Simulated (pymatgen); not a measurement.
# Two forms of EuMg told apart by their powder lines

EuMg is shown here in two structures: cubic Pm3̄m with a = 4.041 Å, and orthorhombic Pmma with a = 5.851 Å, b = 4.105 Å and c = 5.853 Å; both cells were computed by DFT. Both X-ray powder patterns were calculated from the crystal structure from 5° to 105° for Cr Kα radiation (2.2910 Å) (kinematic theory, neutral, spherical atoms, B factors of 0.3 to 0.7 Å²). Lines under 1 % of the strongest are left out.

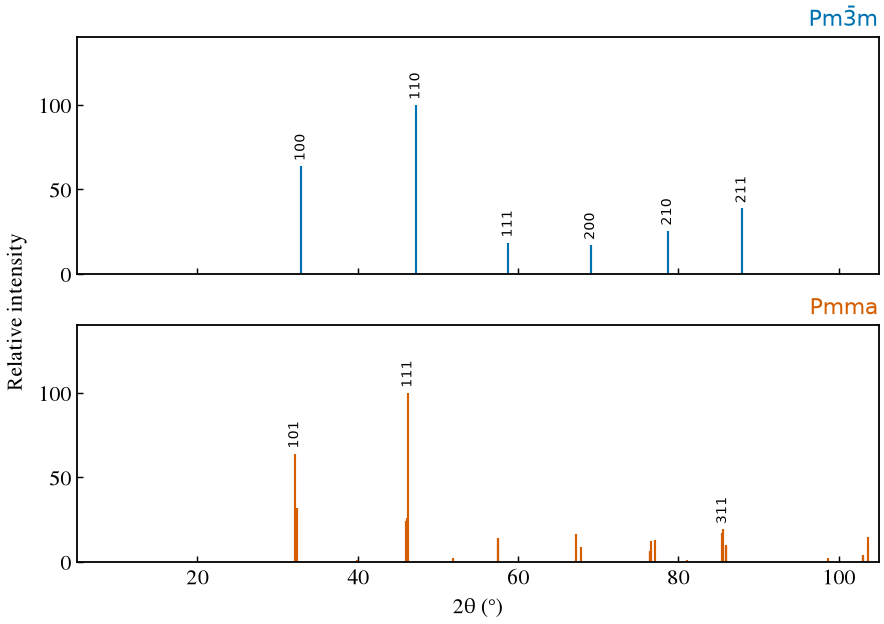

A line at 47.26° (100 %) points to Pm3̄m: Pmma has none within 0.6° of it. A line at 46.29° (100 %) points to Pmma: Pm3̄m has none within 0.6° of it. The Pm3̄m form takes 33.0 Å³ an atom, the Pmma form 35.1 Å³. The simulation doesn't tell which of the two is stable.

What the underlying runs cost (pymatgen, X-ray powder pattern, EuMg): 2 runs, 1.4 s each, on 1 thread of Arm Neoverse V1, shared host.
